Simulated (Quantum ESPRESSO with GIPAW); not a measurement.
# How far the functional moves the shieldings of MgO

Periclase (MgO) in the cubic space group Fm3̄m. GIPAW with LDA, Wu-Cohen and PBE, as programmed for Quantum ESPRESSO, gave the shielding tensors, with the atoms as given. Atoms, cutoff and mesh are the same in all of them. The shieldings leave out the macroscopic shape term, which is the same for all sites.

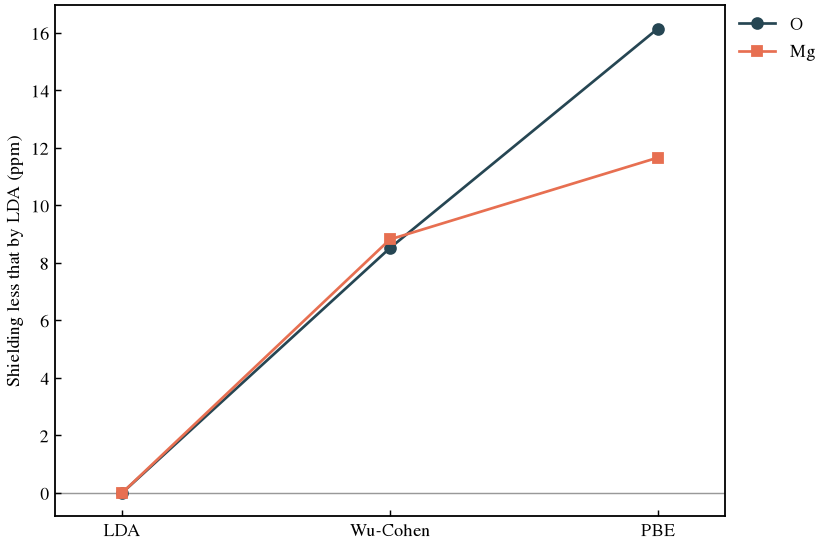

```
site        neighbours  LDA (ppm)  Wu-Cohen (ppm)  PBE (ppm)
   O  six Mg at 2.11 Å      170.8           179.3      186.9
  Mg   six O at 2.11 Å      518.2           527.0      529.8
```

O answers more to the functional: its shielding spans 16.2 ppm, that of Mg 11.7 ppm. A reference compound computed with the same functional takes up part of such changes, so shifts agree better than shieldings.

Measured cost of this study's runs, whether or not they are used above (MgO, 2 atoms, k-mesh 7×7×7, cutoff 65 Ry), all on 4 MPI ranks of Arm Neoverse V1, shared host:

| program | run | level | wall time |
| --- | --- | --- | --- |
| Quantum ESPRESSO | SCF | PBE | 5.4 s |
| Quantum ESPRESSO's gipaw.x | NMR shieldings | PBE | 30 s |
| Quantum ESPRESSO | SCF | LDA | 5.2 s |
| Quantum ESPRESSO's gipaw.x | NMR shieldings | LDA | 30 s |
| Quantum ESPRESSO | SCF | Wu-Cohen | 6.1 s |
| Quantum ESPRESSO's gipaw.x | NMR shieldings | Wu-Cohen | 29 s |

Each time is that of one step. Some steps read the files of earlier runs, which need not all be listed here.

[This study's Quantum ESPRESSO runs used a patched development version (8.0dev).]
